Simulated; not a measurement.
# Reflectivity of Mo₃Si

Mo₃Si in the cubic space group Pm3̄n, a = 4.889 Å. The response was computed with LDA, for independent particles, on a mesh of 6 × 6 × 6 k-points. The carriers enter as a Drude term with a damping of 0.05 eV, which is set by hand.

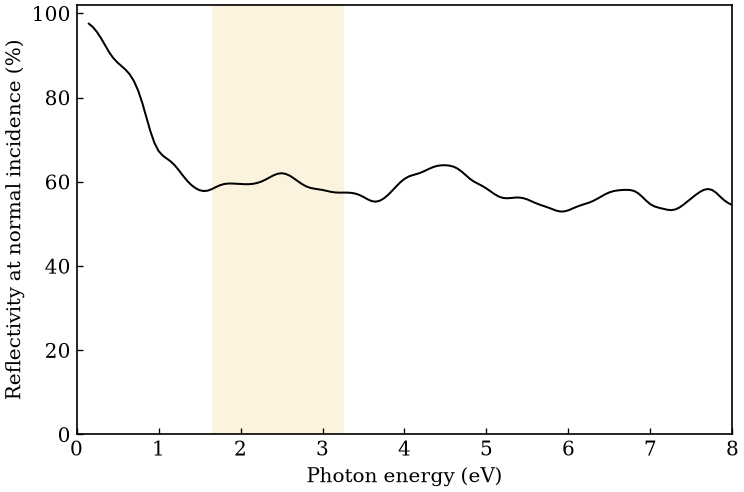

At 0.5 eV the metal reflects 88 % of the light. Within the visible range (shaded) the value runs between 57 and 62 %. It stays above one half up to 8 eV. The carriers alone would have a plasma energy of 5.7 eV; transitions between bands shape the curve as well.

The mesh is coarse for a metal, so the part at low energy may not be settled. Local fields are left out.

Run time: 68 s on 4 threads of Arm Neoverse V2, shared host (SCF and optical response, LDA, SiMo3, 8 atoms, k-mesh 5×5×5, cutoff 420 eV, dense mesh 6×6×6).
